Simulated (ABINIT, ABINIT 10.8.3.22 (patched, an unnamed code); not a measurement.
# Quasiparticle gap of BN (Qingsongite) in ABINIT

Aim: the G0W0 gap of BN (Qingsongite) on LDA, step by step.

Main program and level: ABINIT 10.8.3.22 (patched build); LDA and many-body steps on it, plane waves.

## (1) Set-up

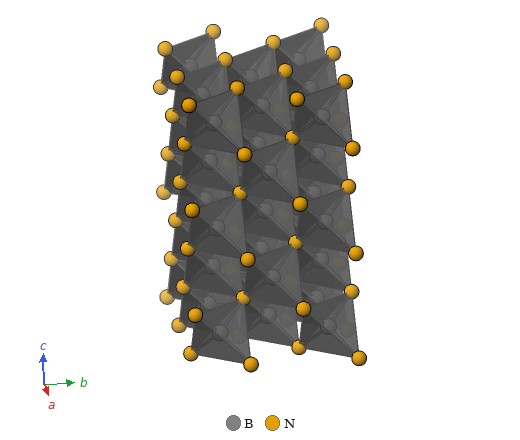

The cell as given, slightly off an axis (boron grey, nitrogen orange). 2×1×2 cells are drawn. This picture shows the conventional cell, with its axes. Some periodic images of atoms are drawn too.

The cell and positions come from the Crystallography Open Database and are kept as given unless a step says otherwise.

## (2) Ground state

This step: ABINIT 10.8.3.22 (patched build); DFT, LDA, plane waves, norm-conserving pseudopotentials.

The ground-state density comes first.

Input file run.abi:

```
acell 3*1.0 Angstrom
rprim 
  -0.000000000000 1.807500000000 1.807500000000
  1.807500000000 0.000000000000 1.807500000000
  1.807500000000 1.807500000000 -0.000000000000
ntypat 2
znucl 5 7
natom 2
typat 1 2
xred 
  0.000000000000 0.000000000000 0.000000000000
  0.250000000000 0.250000000000 0.250000000000
pp_dirpath "pseudos"
pseudos "B.upf, N.upf"
ecut 36
ngkpt 10 10 10
nshiftk 1
shiftk 0 0 0
kptopt 1
chksymbreak 0
nband 9
occopt 1
tolvrs 1e-10
nstep 60
prtwf 0
optforces 0
optstress 0
indata_prefix "in"
outdata_prefix "out"
tmpdata_prefix "tmp"
```

On the command line:

```
> abinit run.abi > log
```

Numbers of over 12 decimals in the logs are rounded to 6 here.

Output:

```text
.Version 10.8.3.22 of ABINIT. v10.8.2 released Aug 2026.

 Symmetries : space group F-4 3 m (#216); Bravais cF (face-center cubic)
================================================================================
 Values of the parameters that define the memory need of the present run
     intxc =       0    ionmov =       0      iscf =       7    lmnmax =       4
     lnmax =       4     mgfft =      30  mpssoang =       2    mqgrid =    3001
     natom =       2  nloc_mem =       1    nspden =       1   nspinor =       1
    nsppol =       1      nsym =      24    n1xccc =    2501    ntypat =       2
    occopt =       1   xclevel =       1
-    mband =           9        mffmem =           1         mkmem =          47
       mpw =         845          nfft =       27000          nkpt =          47
================================================================================
  Rough estimation (10% accuracy) of disk space for files :
================================================================================

--------------------------------------------------------------------------------
------------- Echo of variables that govern the present computation ------------
--------------------------------------------------------------------------------
 -outvars: echo values of preprocessed input variables --------
            acell      1.8897261259E+00  1.8897261259E+00  1.8897261259E+00 Bohr

      chksymbreak           0
             ecut      3.60000000E+01 Hartree
-          fftalg         112

              ixc       -1012
              kpt      0.00000000E+00  0.00000000E+00  0.00000000E+00
                       1.00000000E-01  0.00000000E+00  0.00000000E+00
                       2.00000000E-01  0.00000000E+00  0.00000000E+00
                       3.00000000E-01  0.00000000E+00  0.00000000E+00
                       4.00000000E-01  0.00000000E+00  0.00000000E+00
                       5.00000000E-01  0.00000000E+00  0.00000000E+00
                       1.00000000E-01  1.00000000E-01  0.00000000E+00
                       2.00000000E-01  1.00000000E-01  0.00000000E+00
                       3.00000000E-01  1.00000000E-01  0.00000000E+00
   [... 36 further rows ...]
                      -3.00000000E-01  4.00000000E-01  2.00000000E-01
                      -3.00000000E-01  5.00000000E-01  2.00000000E-01
         kptrlatt       10    0    0      0   10    0      0    0   10
          kptrlen      4.83050094E+01
P           mkmem          47
            natom           2
            nband           9
            ngfft          30      30      30
             nkpt          47
            nstep          60
             nsym          24
           ntypat           2
              occ      2.000000  2.000000  2.000000  2.000000  0.000000  0.000000
[...]
optforces           0
        optstress           0
            prtwf           0
            rprim     -0.0000000000E+00  1.8075000000E+00  1.8075000000E+00
[...]
spgroup         216

           tolvrs      1.00000000E-10

             xred      0.0000000000E+00  0.0000000000E+00  0.0000000000E+00
[...]
znucl        5.00000    7.00000

================================================================================

 chkinp: Checking input parameters for consistency.

================================================================================
== DATASET  1 ==================================================================
-   mpi_nproc: 1, omp_nthreads: -1 (-1 if OMP is not activated)

--- !DatasetInfo
iteration_state: {dtset: 1, }
dimensions: {natom: 2, nkpt: 47, mband: 9, nsppol: 1, nspinor: 1, nspden: 1, mpw: 845, }
cutoff_energies: {ecut:  36.0, pawecutdg:  -1.0, }
electrons: {nelect:   8.00000000E+00, charge:   0.00000000E+00, occopt:   1.00000000E+00, tsmear:   1.00000000E-02, }

 Real(R)+Recip(G) space primitive vectors, cartesian coordinates (Bohr,Bohr^-1):
 R(1)=  0.0000000  3.4156800  3.4156800  G(1)= -0.1463837  0.1463837  0.1463837
 R(2)=  3.4156800  0.0000000  3.4156800  G(2)=  0.1463837 -0.1463837  0.1463837
 R(3)=  3.4156800  3.4156800  0.0000000  G(3)=  0.1463837  0.1463837 -0.1463837
 Unit cell volume ucvol=  7.9700586E+01 bohr^3
 Angles (23,13,12)=  6.00000000E+01  6.00000000E+01  6.00000000E+01 degrees

 getcut: wavevector=  0.0000  0.0000  0.0000  ngfft=  30  30  30
         ecut(hartree)=     36.000   => boxcut(ratio)=   2.30194

 getcut : COMMENT -
  Note that boxcut > 2.2 ; recall that boxcut=Gcut(box)/Gcut(sphere) = 2
  is sufficient for exact treatment of convolution.
  Such a large boxcut is a waste : you could raise ecut
  e.g. ecut=   47.690509 Hartrees makes boxcut=2

--- Pseudopotential description ------------------------------------------------
- B Generated using ONCVPSP code by D. R. Hamann
-  5.00000   3.00000  180309                  znucl, zion, pspdat
12 -1012 1 -1 1498                            pspcod,pspxc,lmax,lloc,mmax
     nproj     2     2
  pspatm : epsatm=    3.19369156
         --- l  ekb(1:nproj) -->
[...]
pspatm: atomic psp has been read  and splines computed

- N Generated using ONCVPSP code by D. R. Hamann
-  7.00000   5.00000  180309                  znucl, zion, pspdat
12 -1012 1 -1 1058                            pspcod,pspxc,lmax,lloc,mmax
     nproj     2     2
  pspatm : epsatm=    5.30777321
         --- l  ekb(1:nproj) -->
[...]
1   -4.361519   -1.032581
 pspatm: atomic psp has been read  and splines computed

   6.80117181E+01                                ecore*ucvol(ha*bohr**3)
--------------------------------------------------------------------------------

_setup2: Arith. and geom. avg. npw (full set) are     822.053     822.026

================================================================================

--- !BeginCycle
iteration_state: {dtset: 1, }
solver: {iscf: 7, nstep: 60, nline: 4, wfoptalg: 0, }
tolerances: {tolvrs: 1.00E-10, }

     iter   Etot(hartree)      deltaE(h)  residm     vres2
 ETOT  1  -13.373554539444    -1.337E+01 1.869E-01 1.738E+02
 ETOT  2  -13.391633272754    -1.808E-02 9.444E-03 1.256E+02
 ETOT  3  -13.425109141039    -3.348E-02 4.998E-03 7.355E-01
 ETOT  4  -13.425279588231    -1.704E-04 5.349E-03 1.834E-03
 ETOT  5  -13.425279820483    -2.323E-07 8.607E-04 3.082E-05
 ETOT  6  -13.425279826115    -5.633E-09 7.308E-04 1.019E-06
 ETOT  7  -13.425279826320    -2.047E-10 5.727E-04 1.030E-09
 ETOT  8  -13.425279826320    -1.315E-13 6.420E-04 5.655E-12

 At SCF step    8       vres2   =  5.66E-12 < tolvrs=  1.00E-10 =>converged.

--- !ResultsGS
iteration_state: {dtset: 1, }
comment   : Summary of ground state results
lattice_vectors:
- [ -0.0000000,   3.4156800,   3.4156800, ]
- [  3.4156800,   0.0000000,   3.4156800, ]
- [  3.4156800,   3.4156800,  -0.0000000, ]
lattice_lengths: [   4.83050,    4.83050,    4.83050, ]
lattice_angles: [ 60.000,  60.000,  60.000, ] # degrees, (23, 13, 12)
lattice_volume:   7.9700586E+01
convergence: {deltae: -1.315E-13, res2:  5.655E-12, residm:  6.420E-04, diffor:  0.000E+00, }
etotal    :  -1.34252798E+01
entropy   :   0.00000000E+00
fermie    :   2.94210603E-01
cartesian_stress_tensor: null
pressure_GPa: null
xred      :
- [  0.0000E+00,   0.0000E+00,   0.0000E+00,  B]
- [  2.5000E-01,   2.5000E-01,   2.5000E-01,  N]
cartesian_forces: null
force_length_stats: {min: null, max: null, mean: null, }

 Integrated electronic density in atomic spheres:
 ------------------------------------------------
 Atom  Sphere_radius  Integrated_density
    1        2.00000          3.31747834
    2        2.00000          5.72805975
================================================================================

 ----iterations are completed or convergence reached----

 Mean square residual over all n,k,spin=   26.307E-07; max=  64.199E-05
 reduced coordinates (array xred) for    2 atoms
       0.000000000000      0.000000000000      0.000000000000
       0.250000000000      0.250000000000      0.250000000000
 rms dE/dt=  0.0000E+00; max dE/dt=  0.0000E+00; dE/dt below (all hartree)
    1       0.000000000000      0.000000000000      0.000000000000
    2       0.000000000000      0.000000000000      0.000000000000

 cartesian coordinates (angstrom) at end:
    1      0.000000     0.000000     0.000000
    2      0.903750     0.903750     0.903750
 length scales=  1.889726125908  1.889726125908  1.889726125908 bohr
              =  1.000000000000  1.000000000000  1.000000000000 angstroms
 prteigrs : about to open file out_EIG
 Fermi (or HOMO) energy (hartree) =   0.29421   Average Vxc (hartree)=  -0.48548
 Eigenvalues (hartree) for nkpt=  47  k points:
 kpt#   1, nband=  9, wtk=  0.00100, kpt=  0.0000  0.0000  0.0000 (reduced coord)
  -0.44300    0.29421    0.29421    0.29421    0.61568    0.61568    0.61568    0.67793
   1.19366
 prteigrs : prtvol=0 or 1, do not print more k-points.

--- !EnergyTerms
iteration_state     : {dtset: 1, }
comment             : Components of total free energy in Hartree
kinetic             :  9.44478844231262E+00
hartree             :  1.77271654246147E+00
xc                  : -4.35042966599806E+00
Ewald energy        : -1.31703929426445E+01
psp_core            :  8.53340249781675E-01
local_psp           : -6.80784439827319E+00
non_local_psp       : -1.16745805396034E+00
total_energy        : -1.34252798263203E+01
total_energy_eV     : -3.65320474814379E+02
band_energy         :  5.51228754875553E-02

== END DATASET(S) ==============================================================
================================================================================

 -outvars: echo values of variables after computation  --------
           etotal     -1.3425279826E+01
            nband           9
             nkpt          47
          spgroup         216
 [... the other variables as echoed above ...]

 Calculation completed.
```

The job ended after 10 s (1 MPI rank of Arm Neoverse V1, shared host; peak memory 0.06 GiB).

Numbers from this step:

- total energy: -365.3205 eV
- gap: 4.420 eV
- k of the valence top: 0, 0, 0
- k of the conduction bottom: 0.5, 0.5, 0
- least direct gap: 8.748 eV

The gap is indirect, with the least direct gap 4.33 eV higher.

## (3) Bands along the symmetry lines

Levels along a band path, at the cheap level, show where the edges lie and whether the meshes to come will hold them.

Input file run.abi:

```
acell 3*1.0 Angstrom
rprim 
  -0.000000000000 1.807500000000 1.807500000000
  1.807500000000 0.000000000000 1.807500000000
  1.807500000000 1.807500000000 -0.000000000000
ntypat 2
znucl 5 7
natom 2
typat 1 2
xred 
  0.000000000000 0.000000000000 0.000000000000
  0.250000000000 0.250000000000 0.250000000000
pp_dirpath "pseudos"
pseudos "B.upf, N.upf"
ecut 36
iscf -2
irdden 1
kptopt 0
nkpt 50
kpt 
  0.00000000 0.00000000 0.00000000
  -0.06250000 -0.06250000 0.00000000
  -0.12500000 -0.12500000 0.00000000
  -0.18750000 -0.18750000 0.00000000
  -0.25000000 -0.25000000 0.00000000
  -0.31250000 -0.31250000 0.00000000
  -0.37500000 -0.37500000 0.00000000
  -0.43750000 -0.43750000 0.00000000
  -0.50000000 -0.50000000 0.00000000
  -0.48437500 -0.48437500 0.03125000
  -0.46875000 -0.46875000 0.06250000
  -0.45312500 -0.45312500 0.09375000
  -0.43750000 -0.43750000 0.12500000
  -0.42187500 -0.42187500 0.15625000
  -0.40625000 -0.40625000 0.18750000
  -0.39062500 -0.39062500 0.21875000
  -0.37500000 -0.37500000 0.25000000
  -0.37500000 0.00000000 0.37500000
  -0.32812500 0.00000000 0.32812500
  -0.28125000 0.00000000 0.28125000
  -0.23437500 0.00000000 0.23437500
  -0.18750000 0.00000000 0.18750000
  -0.14062500 0.00000000 0.14062500
  -0.09375000 0.00000000 0.09375000
  -0.04687500 0.00000000 0.04687500
  0.00000000 0.00000000 0.00000000
  0.00000000 0.00000000 0.06250000
  0.00000000 0.00000000 0.12500000
  0.00000000 0.00000000 0.18750000
  0.00000000 0.00000000 0.25000000
  0.00000000 0.00000000 0.31250000
  0.00000000 0.00000000 0.37500000
  0.00000000 0.00000000 0.43750000
  -0.00000000 -0.00000000 0.50000000
  -0.06250000 -0.03125000 0.46875000
  -0.12500000 -0.06250000 0.43750000
  -0.18750000 -0.09375000 0.40625000
  -0.25000000 -0.12500000 0.37500000
  -0.31250000 -0.15625000 0.34375000
  -0.37500000 -0.18750000 0.31250000
  -0.43750000 -0.21875000 0.28125000
  -0.50000000 -0.25000000 0.25000000
  -0.50000000 -0.28125000 0.21875000
  -0.50000000 -0.31250000 0.18750000
  -0.50000000 -0.34375000 0.15625000
  -0.50000000 -0.37500000 0.12500000
  -0.50000000 -0.40625000 0.09375000
  -0.50000000 -0.43750000 0.06250000
  -0.50000000 -0.46875000 0.03125000
  -0.50000000 -0.50000000 0.00000000
istwfk *1
nband 11
nbdbuf 2
tolwfr 1e-08
nstep 40
prtwf 0
prtvol 0
indata_prefix "in"
outdata_prefix "out"
tmpdata_prefix "tmp"
```

On the command line:

```
> abinit run.abi > log
```

Output:

```text
.Version 10.8.3.22 of ABINIT. v10.8.2 released Aug 2026.

 Symmetries : space group F-4 3 m (#216); Bravais cF (face-center cubic)
[... echo of the input left out ...]
== DATASET  1 ==================================================================
-   mpi_nproc: 1, omp_nthreads: -1 (-1 if OMP is not activated)

--- !DatasetInfo
iteration_state: {dtset: 1, }
dimensions: {natom: 2, nkpt: 50, mband: 11, nsppol: 1, nspinor: 1, nspden: 1, mpw: 869, }
cutoff_energies: {ecut:  36.0, pawecutdg:  -1.0, }
electrons: {nelect:   8.00000000E+00, charge:   0.00000000E+00, occopt:   1.00000000E+00, tsmear:   1.00000000E-02, }

 Real(R)+Recip(G) space primitive vectors, cartesian coordinates (Bohr,Bohr^-1):
 R(1)=  0.0000000  3.4156800  3.4156800  G(1)= -0.1463837  0.1463837  0.1463837
 R(2)=  3.4156800  0.0000000  3.4156800  G(2)=  0.1463837 -0.1463837  0.1463837
 R(3)=  3.4156800  3.4156800  0.0000000  G(3)=  0.1463837  0.1463837 -0.1463837
 Unit cell volume ucvol=  7.9700586E+01 bohr^3
 Angles (23,13,12)=  6.00000000E+01  6.00000000E+01  6.00000000E+01 degrees

 getcut: wavevector=  0.0000  0.0000  0.0000  ngfft=  30  30  30
         ecut(hartree)=     36.000   => boxcut(ratio)=   2.30194

 getcut : COMMENT -
  Note that boxcut > 2.2 ; recall that boxcut=Gcut(box)/Gcut(sphere) = 2
  is sufficient for exact treatment of convolution.
  Such a large boxcut is a waste : you could raise ecut
  e.g. ecut=   47.690509 Hartrees makes boxcut=2

--- Pseudopotential description ------------------------------------------------
- B Generated using ONCVPSP code by D. R. Hamann
-  5.00000   3.00000  180309                  znucl, zion, pspdat
12 -1012 1 -1 1498                            pspcod,pspxc,lmax,lloc,mmax
     nproj     2     2
  pspatm : epsatm=    3.19369156
         --- l  ekb(1:nproj) -->
             0    8.437831    1.245441
             1   -3.670611   -0.766497
 pspatm: atomic psp has been read  and splines computed

- N Generated using ONCVPSP code by D. R. Hamann
-  7.00000   5.00000  180309                  znucl, zion, pspdat
12 -1012 1 -1 1058                            pspcod,pspxc,lmax,lloc,mmax
     nproj     2     2
  pspatm : epsatm=    5.30777321
         --- l  ekb(1:nproj) -->
             0    7.408032    0.617798
[...]
pspatm: atomic psp has been read  and splines computed

--------------------------------------------------------------------------------

================================================================================
 prteigrs : about to open file out_EIG
 Non-SCF case, kpt    1 (  0.00000  0.00000  0.00000), residuals and eigenvalues=
  3.45E-09  1.57E-09  3.38E-09  4.72E-09  1.44E-09  2.62E-09  5.34E-09  7.21E-09
[...]
-4.4300E-01  2.9421E-01  2.9421E-01  2.9421E-01  6.1568E-01  6.1568E-01
  6.1568E-01  6.7793E-01  1.1937E+00  1.3299E+00  1.3303E+00
[...]
2.23E-09  5.37E-10  7.67E-10  4.38E-09  4.19E-09  3.48E-09  5.05E-09  6.50E-09
[...]
-4.2437E-01  2.4954E-01  2.5311E-01  2.5311E-01  5.9149E-01  6.7162E-01
  6.7162E-01  7.1887E-01  1.0590E+00  1.2391E+00  1.3585E+00
[...]
Non-SCF case, kpt   49 ( -0.50000 -0.46875  0.03125), residuals and eigenvalues=
[...]
-2.3425E-01 -3.1224E-02  1.1029E-01  1.1091E-01  4.6209E-01  6.3842E-01
  9.4057E-01  9.4370E-01  1.0445E+00  1.2817E+00  1.5206E+00
 Non-SCF case, kpt   50 ( -0.50000 -0.50000  0.00000), residuals and eigenvalues=
[...]
-2.3467E-01 -3.2205E-02  1.1301E-01  1.1301E-01  4.5664E-01  6.3432E-01
  9.4437E-01  9.4437E-01  1.0467E+00  1.2848E+00  1.5303E+00

--- !ResultsGS
iteration_state: {dtset: 1, }
comment   : Summary of ground state results
lattice_vectors:
- [ -0.0000000,   3.4156800,   3.4156800, ]
- [  3.4156800,   0.0000000,   3.4156800, ]
- [  3.4156800,   3.4156800,  -0.0000000, ]
lattice_lengths: [   4.83050,    4.83050,    4.83050, ]
lattice_angles: [ 60.000,  60.000,  60.000, ] # degrees, (23, 13, 12)
lattice_volume:   7.9700586E+01
convergence: {deltae:  0.000E+00, res2:  0.000E+00, residm:  9.986E-09, diffor:  0.000E+00, }
etotal    :  -1.34252798E+01
entropy   :   0.00000000E+00
fermie    :   2.94210603E-01
cartesian_stress_tensor: null
pressure_GPa: null
xred      :
- [  0.0000E+00,   0.0000E+00,   0.0000E+00,  B]
- [  2.5000E-01,   2.5000E-01,   2.5000E-01,  N]
cartesian_forces: null
force_length_stats: {min: null, max: null, mean: null, }

 Integrated electronic density in atomic spheres:
 ------------------------------------------------
 Atom  Sphere_radius  Integrated_density
[...]
================================================================================

 ----iterations are completed or convergence reached----

 Mean square residual over all n,k,spin=   41.460E-10; max=  99.855E-10
 reduced coordinates (array xred) for    2 atoms
[...]
cartesian coordinates (angstrom) at end:
    1      0.000000     0.000000     0.000000
    2      0.903750     0.903750     0.903750
 length scales=  1.889726125908  1.889726125908  1.889726125908 bohr
              =  1.000000000000  1.000000000000  1.000000000000 angstroms
 prteigrs : about to open file out_EIG
 Eigenvalues (hartree) for nkpt=  50  k points:
 kpt#   1, nband= 11, wtk=  1.00000, kpt=  0.0000  0.0000  0.0000 (reduced coord)
[...]
kpt#   2, nband= 11, wtk=  1.00000, kpt= -0.0625 -0.0625  0.0000 (reduced coord)
[...]
kpt#   3, nband= 11, wtk=  1.00000, kpt= -0.1250 -0.1250  0.0000 (reduced coord)
[...]
kpt#  49, nband= 11, wtk=  1.00000, kpt= -0.5000 -0.4687  0.0313 (reduced coord)
  -0.23425   -0.03122    0.11029    0.11091    0.46209    0.63842    0.94057    0.94370
   1.04447    1.28171    1.52061
 kpt#  50, nband= 11, wtk=  1.00000, kpt= -0.5000 -0.5000  0.0000 (reduced coord)
  -0.23467   -0.03220    0.11301    0.11301    0.45664    0.63432    0.94437    0.94437
   1.04666    1.28481    1.53025

== END DATASET(S) ==============================================================
================================================================================

 -outvars: echo values of variables after computation  --------
            nband          11
             nkpt          50
          spgroup         216
 [... the other variables as echoed above ...]

 Calculation completed.
```

The job ended after 6.6 s (1 MPI rank; peak memory 0.06 GiB).

This step gave:

```yaml
gap: 4.420 eV
k_of_the_valence_top: 0, 0, 0
k_of_the_conduction_bottom: -0.5, -0.5, 0
least_direct_gap: 8.748 eV
```

The gap is 4.420 eV, as in the run before at this level.

Electronic bands along the path, in eV, zero at the top of the highest filled band; v1 is the highest filled band, c1 the lowest empty one:

```csv
point,v4,v3,v2,v1,c1,c2,c3,c4
Γ,-20.06,0.00,0.00,0.00,8.75,8.75,8.75,10.44
X,-14.39,-8.88,-4.93,-4.93,4.42,9.25,17.69,17.69
U,-14.29,-8.07,-7.73,-4.10,6.87,12.84,15.66,16.53
jump to K,-14.29,-8.07,-7.73,-4.10,6.87,12.84,15.66,16.53
Γ,-20.06,0.00,0.00,0.00,8.75,8.75,8.75,10.44
L,-15.77,-10.71,-1.95,-1.95,10.27,10.64,10.64,15.01
W,-14.06,-7.51,-7.02,-6.56,9.48,13.27,14.36,14.68
X,-14.39,-8.88,-4.93,-4.93,4.42,9.25,17.69,17.69
```

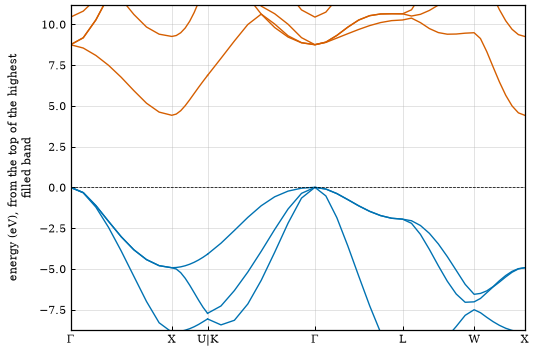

Electronic bands along the path; lines of filled and empty bands in two colours.

(Continued in part 2 of 2.)

[Paths, hosts, dates, memory and timing lines, banners, echoed tables and standing remarks are left out of the program output.]

[Logs are printed without paths, hosts, clocks, repeated set-up lines and the standing remarks that a program may print on its own settings, such as how far it seeks lower states.]

[Runs of the session that timed out or met a known fault of the program may be left out.]

[Hosts, paths, dates, database ids (printed as entryN), source tags and the programs' standing remarks are cut or masked in the printed files.]

[G0W0 gaps are taken among the corrected bands and points alone; a level outside them can change the order at an edge.]

[Where the unnamed code stands beside ABINIT at settings called matched, ABINIT's density can come from a denser mesh and the files from another edition; pairs whose starting gaps differed by over 0.03 eV were left out, so agreement reads better than it is.]
